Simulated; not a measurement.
## Single-point calculation, with input and output: CH3AlCl2S

- system: CH3AlCl2S (AlCl2(SMe))
- method: RKS rPW86-PBE-rvv10/cc-pVTZ-DK

Some settings of this run were made unusual or wrong on purpose. The geometry comes from this level: r2SCAN-D4/def2-SVP. Figures and captions count atoms from 1; the log counts them from 0 in places.

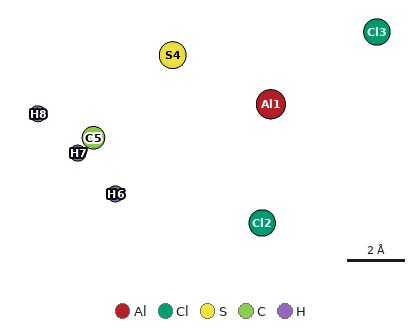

Figure 1. The structure (ball-and-stick view, seen at a tilt; atoms are numbered from 1 in the order of the input).

**Outcome**

```csv
quantity,value
outcome,converged
total energy,−43697.2117 eV
SCF solution under orbital rotations,stable
largest force (length of the vector),1.832 eV/Å
dipole moment,4.29 D
hardware,"2 CPU threads, shared host"
wall time,62 s (CPU time 2 min)
peak memory,0.48 GiB
```

The input was spoiled on purpose: apart. The program still converged; that alone doesn't make its numbers results for the intended system.

**The input**
```yaml
crystal:
  periodic: [false, false, false]
  atoms:
    - {symbol: Al, position_ang: [0.628498, 3.281786, -1.603979]}
    - {symbol: Cl, position_ang: [4.985997, 2.552036, -0.257736]}
    - {symbol: Cl, position_ang: [-0.441945, 7.152147, -3.844837]}
    - {symbol: S, position_ang: [-2.781881, 0.099595, -0.741691]}
    - {symbol: C, position_ang: [-0.860022, -2.820028, 1.305399]}
    - {symbol: H, position_ang: [1.524034, -2.445166, 1.407862]}
    - {symbol: H, position_ang: [-1.295450, -4.917657, 0.188318]}
    - {symbol: H, position_ang: [-1.759275, -2.902713, 3.546664]}
basis:
  gaussian: {orbitals: cc-pVTZ-DK}
hamiltonian: {xc: {name: rPW86-PBE}, dispersion: rvv10}
scf: {omitted_lower_state_checks: [starts]}
output: {forces: true}
```

Launched with:
```bash
dft run in.yaml --threads 2 --pin off --events-out ev --progress --plain --max-ram 32768MiB --backend cpu
```

**The program's output**
```
Functional definition: rPW86-PBE+rVV10
  name "rPW86-PBE+rVV10"
  cite "Murray, Lee & Langreth, J. Chem. Theory Comput. 5, 2754 (2009) doi:10.1021/ct900365q"
  cite "Perdew, Burke & Ernzerhof, Phys. Rev. Lett. 77, 3865 (1996) doi:10.1103/PhysRevLett.77.3865"
  cite "Vydrov & Van Voorhis, J. Chem. Phys. 133, 244103 (2010) doi:10.1063/1.3521275"
  cite "Sabatini, Gorni & de Gironcoli, Phys. Rev. B 87, 041108(R) (2013) doi:10.1103/PhysRevB.87.041108"
  parent "pbe"
  exchange = rpw86_x
  correlation = pbe_c + rvv10(6.3, 0.0093)
these checks for a lower state are left out or cut short: starts
1441 factors; their error is unknown
mean field evaluation 1: about -43686.4592 eV, gradient 3.9e1 eV
mean field evaluation 2: about -43126.2851 eV, gradient 1.9e2 eV
mean field evaluation 4: about -43664.5172 eV, gradient 5.9e1 eV
mean field evaluation 8: about -43697.0833 eV, gradient 1.9e0 eV
mean field evaluation 16: about -43697.2103 eV, gradient 7.6e-2 eV
mean field evaluation 32: about -43697.2114 eV, gradient 4.4e-3 eV
mean field -43697.21144998 eV, -1605.8429017531 hartree, gradient 3.2e-9 eV, S^2 0.000000; 0 other end points of the search recorded, 0 dependent functions left out
the calculation of the forces begins
reference -43697.21165308 eV, -1605.8429092169 hartree; 36, 36 occupied and 172, 172 virtual orbitals, 1441 factors
Total energy: -43697.21165308 eV, -1605.8429092169 hartree
Relativity: scalar
Atom 0 at     0.628498     3.281786    -1.603979 Å, force     0.047151     0.050562    -0.017166 eV/Å
Atom 1 at     4.985997     2.552036    -0.257736 Å, force    -0.311592     0.043788    -0.091563 eV/Å
Atom 2 at    -0.441945     7.152147    -3.844837 Å, force     0.071874    -0.284335     0.162735 eV/Å
Atom 3 at    -2.781881     0.099595    -0.741691 Å, force     0.374749    -0.104379     0.150835 eV/Å
Atom 4 at    -0.860022    -2.820028     1.305399 Å, force     0.596841    -1.075237     0.717988 eV/Å
Atom 5 at     1.524034    -2.445166     1.407862 Å, force    -1.793874    -0.279915    -0.077130 eV/Å
Atom 6 at    -1.295450    -4.917657     0.188318 Å, force     0.332135     1.588464     0.849338 eV/Å
Atom 7 at    -1.759275    -2.902713     3.546664 Å, force     0.682715     0.061052    -1.695038 eV/Å
Dipole moment:    -0.566539    -0.653931     0.217458 e Å
Checks for a lower state left out: starts
```
